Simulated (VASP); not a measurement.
Dielectric calculation of Sc2Si2O7 (part 1 of 2)

System: Sc2Si2O7 (11 atoms in the cell).
Method: Kohn-Sham DFT of a periodic cell, LDA, VASP PAW LDA potentials, recommended, no spin polarisation (VASP 6.6.1).

The structure derives from an entry of the Crystallography Open Database. It belongs to a series of runs on one base structure; here: grid = ENCUT=300 k=4x4x4 EDIFF=1e-08 PREC=Accurate LREAL=False SIGMA=0.01.

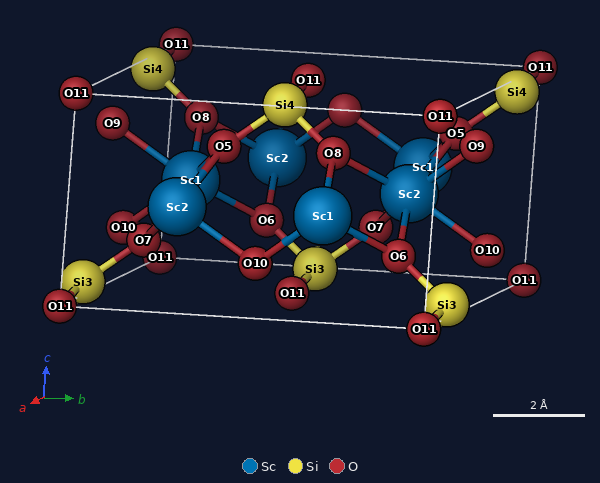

Figure 1. The structure (ball-and-stick view of the cell 2 times as large as that of the calculation, set on its symmetry axes, seen slightly off an axis; atoms are numbered from 1 in the order of the input). An atom can appear more than once, as a periodic image. Near neighbours in the periodic cell (some may lie outside the picture): Sc has 6 O at 2.14 to 2.21 Å; Si has 4 O at 1.55 to 1.65 Å; O has 2 Sc at 2.14 to 2.21 Å and 1 Si at 1.62 to 1.65 Å; O has 2 Si at 1.55 Å.

INCAR:
```
  PREC = Accurate
  ENCUT = 300
  EDIFF = 1E-8
  ISMEAR = 0
  SIGMA = 0.01
  LREAL = F
  LASPH = T
  NELM = 100
  ALGO = Normal
  ISIF = 2
  LWAVE = F
  LCHARG = F
  LEPSILON = T
```

KPOINTS:
```
Automatic mesh
0
Gamma
  4 4 4
```

POSCAR:
```
Sc2Si2O7
1.0
    3.2800000000     -4.2900000000      0.0000000000
    3.2800000000      4.2900000000      0.0000000000
   -1.0767443201      0.0000000000      4.6160829357
Sc Si O
2 2 7
Direct
    0.3000000000      0.7000000000      0.5000000000
    0.7000000000      0.3000000000      0.5000000000
    0.7780000000      0.7780000000      0.0640000000
    0.2220000000      0.2220000000      0.9360000000
    0.4000000000      0.1000000000      0.7310000000
    0.9000000000      0.6000000000      0.2690000000
    0.6000000000      0.9000000000      0.2690000000
    0.1000000000      0.4000000000      0.7310000000
    0.5970000000      0.5970000000      0.7670000000
    0.4030000000      0.4030000000      0.2330000000
    0.0000000000      0.0000000000      0.0000000000
```

Command:
```bash
cat potpaw_LDA.64/Sc_sv/POTCAR potpaw_LDA.64/Si/POTCAR potpaw_LDA.64/O/POTCAR > POTCAR
mpirun -np 1 vasp_std > vasp.out
```

OSZICAR:
```
N       E                     dE             d eps       ncg     rms          rms(c)
DAV:   1     0.910967093991E+03    0.91097E+03   -0.25086E+04  2152   0.114E+03
DAV:   2     0.508386084244E+02   -0.86013E+03   -0.84800E+03  2560   0.501E+02
DAV:   3    -0.108946644426E+03   -0.15979E+03   -0.15408E+03  3322   0.190E+02
DAV:   4    -0.117493453577E+03   -0.85468E+01   -0.85250E+01  3248   0.524E+01
DAV:   5    -0.117659526222E+03   -0.16607E+00   -0.16583E+00  3384   0.815E+00    0.276E+01
DAV:   6    -0.102034620269E+03    0.15625E+02   -0.63229E+01  3120   0.585E+01    0.126E+01
DAV:   7    -0.101855214606E+03    0.17941E+00   -0.59344E+00  3456   0.166E+01    0.651E+00
DAV:   8    -0.101647384050E+03    0.20783E+00   -0.15702E+00  2584   0.628E+00    0.177E+00
DAV:   9    -0.101576824763E+03    0.70559E-01   -0.53093E-01  3192   0.482E+00    0.560E-01
DAV:  10    -0.101572432881E+03    0.43919E-02   -0.55057E-02  3184   0.215E+00    0.230E-01
[... 136 further cycles ...]
RMM:  10    -0.934470068311E+00    0.17289E-03   -0.16782E-06  4084   0.146E-02    0.181E-03
RMM:  11    -0.934529427609E+00   -0.59359E-04   -0.22192E-05  3999   0.761E-03    0.328E-04
RMM:  12    -0.934523581163E+00    0.58464E-05    0.23329E-05  4084   0.550E-03    0.528E-04
RMM:  13    -0.934531625570E+00   -0.80444E-05    0.36375E-05  4020   0.563E-03    0.980E-05
RMM:  14    -0.934531740876E+00   -0.11531E-06    0.26502E-05  4119   0.566E-03    0.430E-05
RMM:  15    -0.934532076441E+00   -0.33556E-06    0.24210E-05  4044   0.594E-03    0.433E-05
RMM:  16    -0.934531204440E+00    0.87200E-06    0.31213E-05  4093   0.599E-03    0.357E-05
RMM:  17    -0.934531606852E+00   -0.40241E-06    0.26728E-05  4070   0.609E-03    0.245E-05
RMM:  18    -0.934531150365E+00    0.45649E-06    0.31211E-05  4071   0.612E-03    0.121E-05
RMM:  19    -0.934531440265E+00   -0.28990E-06    0.28760E-05  4130   0.614E-03    0.948E-06
```

Parts of OUTCAR:
```
PREC = Accurate
   ENCUT = 300
   EDIFF = 1E-8
   ISMEAR = 0
   LREAL = F
   LASPH = T
   NELM = 100
   ISIF = 2
   LEPSILON = T

 Found     24 irreducible k-points:

 Following reciprocal coordinates:
            Coordinates               Weight
  0.000000  0.000000  0.000000      1.000000
  0.250000  0.000000 -0.000000      4.000000
  0.500000  0.000000 -0.000000      2.000000
  0.250000  0.250000 -0.000000      2.000000
  0.500000  0.250000 -0.000000      4.000000
 -0.250000  0.250000  0.000000      2.000000
   k-points           NKPTS =     24   k-points in BZ     NKDIM =     24   number of bands    NBANDS=     43
   number of dos      NEDOS =    301   number of ions     NIONS =     11
   total plane-waves  NPLWV =  28672
   dimension x,y,z NGX =    32 NGY =   32 NGZ =   28
   dimension x,y,z NGXF=    64 NGYF=   64 NGZF=   56
   ions per type =               2   2   7
   NGX,Y,Z   is equivalent  to a cutoff of   9.85,  9.85,  9.82 a.u.
   NGXF,Y,Z  is equivalent  to a cutoff of  19.70, 19.70, 19.64 a.u.
 SYSTEM =  unknown system
   PREC   = accura    normal or accurate (medium, high low for compatibility)
   ISTART =      0    job   : 0-new  1-cont  2-samecut
   ICHARG =      2    charge: 1-file 2-atom 10-const
   ISPIN  =      1    spin polarized calculation?
   LNONCOLLINEAR =      F non collinear calculations
   LSORBIT =      F    spin-orbit coupling
   LASPH  =      T    aspherical Exc in radial PAW
   ENCUT  =  300.0 eV  22.05 Ry    4.70 a.u.   7.63  7.63  6.69*2*pi/ulx,y,z
   NELM   =    100;   NELMIN=  2; NELMDL= -5     # of ELM steps
   EDIFF  = 0.1E-07   stopping-criterion for ELM
   LREAL  =      F    real-space projection
   EDIFFG = 0.1E-06   stopping-criterion for IOM
   NSW    =      0    number of steps for IOM
   IBRION =     -1    ionic relax: 0-MD 1-quasi-New 2-CG
   NFREE  =      0    steps in history (QN), initial steepest desc. (CG)
   ISIF   =      2    stress and relaxation
   ISYM   =      2    0-nonsym 1-usesym 2-fastsym
   POTIM  = 0.5000    time-step for ionic-motion
   TEBEG  =    0.0;   TEEND  =   0.0 temperature during run
   PSTRESS=    0.0 pullay stress
   NELECT =      72.0000    total number of electrons
   NUPDOWN=      -1.0000    fix difference up-down
   EMIN   =  10.00;   EMAX   =-10.00  energy-range for DOS
   EFERMI =   0.00;   METHOD = LEGACY
   ISMEAR =     0;   SIGMA  =   0.01  broadening in eV -4-tet -1-fermi 0-gaus
   EFERMI_NEDOS =   21; number of points for ismear=-14 and -15
   IALGO  =     38    algorithm
   IMIX   =      4    mixing-type and parameters
     AMIX     =   0.40;   BMIX     =  1.00
     AMIX_MAG =   1.60;   BMIX_MAG =  1.00
  volume/ion in A,a.u.               =      11.81        79.70
  Fermi-wavevector in a.u.,A,eV,Ry     =   1.344748  2.541204 24.604040  1.808346
  Thomas-Fermi vector in A             =   2.472716
   LORBIT       =      0    0 simple, 1 ext, 2 COOP (PROOUT), +10 PAW based schemes
   GGA     = CA    functional components
   LHFCALC =     F    Hartree Fock is set to
   AEXX    =    0.0000 exact exchange contribution
   IVDW    =     0    specifies the selected vdW correction
   LEPSILON=     T    determine dielectric tensor
   LRPA    =     F    only Hartree local field effects (RPA)
 non-spin polarized calculation
 Gauss-broadening in eV      SIGMA  =   0.01
  energy-cutoff  :      300.00
  volume of cell :      129.91
 maximum number of plane-waves:      1546
 NGX is ok and might be reduce to    32
   NGX = 15   NGY = 15   NGZ = 13

--------------------------------------- Ionic step        1  -------------------------------------------

 number of electron      71.9999904 magnetization

 E-fermi :   2.5263     XC(G=0): -10.8437     alpha+bet :-11.6878

 val. band max:        2.3415434454   @ k =   0.0000   0.0000   0.5000
 cond. band min:       6.3945767242   @ k =   0.5000   0.5000  -0.0000
 fundamental gap:      4.0530332787
 Fermi energy:         2.5263468159

 k-point     1 :       0.0000    0.0000    0.0000
  band No.  band energies     occupation
      1     -44.9130      2.00000
      2     -44.8887      2.00000
      3     -24.0014      2.00000
      4     -23.9740      2.00000
      5     -23.9613      2.00000
      6     -23.8780      2.00000
      7     -23.8504      2.00000
      8     -23.7718      2.00000
      9     -17.2648      2.00000
     10     -15.3099      2.00000
     11     -14.9280      2.00000
     12     -14.0770      2.00000
     13     -13.9724      2.00000
     14     -13.9256      2.00000
     15     -13.8716      2.00000
     16      -6.1353      2.00000
     17      -3.6588      2.00000
     18      -2.4781      2.00000
     19      -2.2727      2.00000
     20      -2.2692      2.00000
     21      -1.7877      2.00000
     22      -1.4938      2.00000
     23      -1.3626      2.00000
     24      -1.1431      2.00000
     25      -0.1213      2.00000
     26      -0.0945      2.00000
     27      -0.0309      2.00000
     28       0.3172      2.00000
     29       0.3506      2.00000
     30       0.6705      2.00000
     31       1.3548      2.00000
     32       1.4538      2.00000
     33       1.5788      2.00000
     34       1.7776      2.00000
     35       1.9620      2.00000
     36       2.2492      2.00000
     37       6.5505      0.00000
     38       6.7010      0.00000
     39       7.0966      0.00000
     40       7.1815      0.00000
     41       7.1995      0.00000
     42       7.4665      0.00000
     43       7.7385      0.00000

 k-point     2 :       0.2500    0.0000   -0.0000
  band No.  band energies     occupation
      1     -44.9098      2.00000
      2     -44.8919      2.00000
      3     -23.9903      2.00000
      4     -23.9696      2.00000
      5     -23.9495      2.00000
      6     -23.8877      2.00000
      7     -23.8432      2.00000
      8     -23.8008      2.00000
      9     -17.2164      2.00000
     10     -15.4645      2.00000
     11     -14.7317      2.00000
     12     -14.1267      2.00000
     13     -14.0039      2.00000
     14     -13.9403      2.00000
     15     -13.8833      2.00000
     16      -6.2068      2.00000
     17      -3.4367      2.00000
     18      -2.5479      2.00000
     19      -2.3033      2.00000
     20      -2.2340      2.00000
     21      -1.7208      2.00000
     22      -1.5179      2.00000
     23      -1.1584      2.00000
     24      -0.8487      2.00000
     25      -0.3414      2.00000
     26      -0.1562      2.00000
     27      -0.0302      2.00000
     28       0.1343      2.00000
     29       0.3644      2.00000
     30       0.7491      2.00000
     31       1.0852      2.00000
     32       1.4384      2.00000
     33       1.4631      2.00000
     34       1.7924      2.00000
     35       1.8576      2.00000
     36       2.2010      2.00000
     37       6.6249      0.00000
     38       6.8005      0.00000
     39       6.9845      0.00000
     40       7.1445      0.00000
     41       7.3251      0.00000
     42       7.3982      0.00000
     43       8.1632      0.00000

 k-point     3 :       0.5000    0.0000   -0.0000
  band No.  band energies     occupation
      1     -44.9047      2.00000
      2     -44.8970      2.00000
      3     -23.9985      2.00000
      4     -23.9409      2.00000
      5     -23.9131      2.00000
      6     -23.8998      2.00000
      7     -23.8722      2.00000
      8     -23.8210      2.00000
      9     -17.1663      2.00000
     10     -15.5603      2.00000
     11     -14.5952      2.00000
     12     -14.1730      2.00000
     13     -14.0450      2.00000
     14     -13.9462      2.00000
     15     -13.8927      2.00000
     16      -6.2798      2.00000
     17      -2.9861      2.00000
     18      -2.8432      2.00000
     19      -2.4241      2.00000
     20      -2.2009      2.00000
     21      -1.6647      2.00000
     22      -0.9841      2.00000
     23      -0.9350      2.00000
     24      -0.6991      2.00000
     25      -0.6686      2.00000
     26      -0.3638      2.00000
     27      -0.3412      2.00000
     28       0.0762      2.00000
     29       0.5184      2.00000
     30       0.6209      2.00000
     31       1.1486      2.00000
     32       1.3668      2.00000
     33       1.4458      2.00000
     34       1.5817      2.00000
     35       1.9053      2.00000
     36       2.0900      2.00000
     37       6.5937      0.00000
     38       6.7372      0.00000
     39       6.9329      0.00000
     40       7.2063      0.00000
     41       7.4022      0.00000
     42       7.4720      0.00000
     43       8.4526      0.00000

 k-point     4 :       0.2500    0.2500   -0.0000
  band No.  band energies     occupation
      1     -44.9047      2.00000
      2     -44.8970      2.00000
      3     -24.0022      2.00000
      4     -23.9351      2.00000
      5     -23.9176      2.00000
      6     -23.8882      2.00000
      7     -23.8831      2.00000
      8     -23.8185      2.00000
      9     -17.1659      2.00000
     10     -15.5603      2.00000
     11     -14.5695      2.00000
     12     -14.1227      2.00000
     13     -14.0919      2.00000
     14     -14.0291      2.00000
     15     -13.8240      2.00000
     16      -6.2729      2.00000
     17      -3.1345      2.00000
     18      -2.6371      2.00000
     19      -2.3326      2.00000
     20      -2.2456      2.00000
     21      -1.5949      2.00000
     22      -1.0723      2.00000
     23      -1.0365      2.00000
     24      -0.8288      2.00000
     25      -0.6985      2.00000
     26      -0.3196      2.00000
     27      -0.1829      2.00000
     28       0.2352      2.00000
     29       0.5320      2.00000
     30       0.6944      2.00000
     31       0.8407      2.00000
     32       1.1171      2.00000
     33       1.7025      2.00000
     34       1.7870      2.00000
     35       1.8772      2.00000
     36       2.0850      2.00000
     37       6.6667      0.00000
     38       6.8398      0.00000
     39       6.9816      0.00000
     40       7.1082      0.00000
     41       7.3393      0.00000
     42       7.3696      0.00000
     43       8.4523      0.00000
```

Cost: the VASP run behind this (11 atoms in its input) took 6.4 min of wall time on one MPI rank of Intel Xeon Platinum 8488C (Sapphire Rapids). The host was shared, so the time is rough.
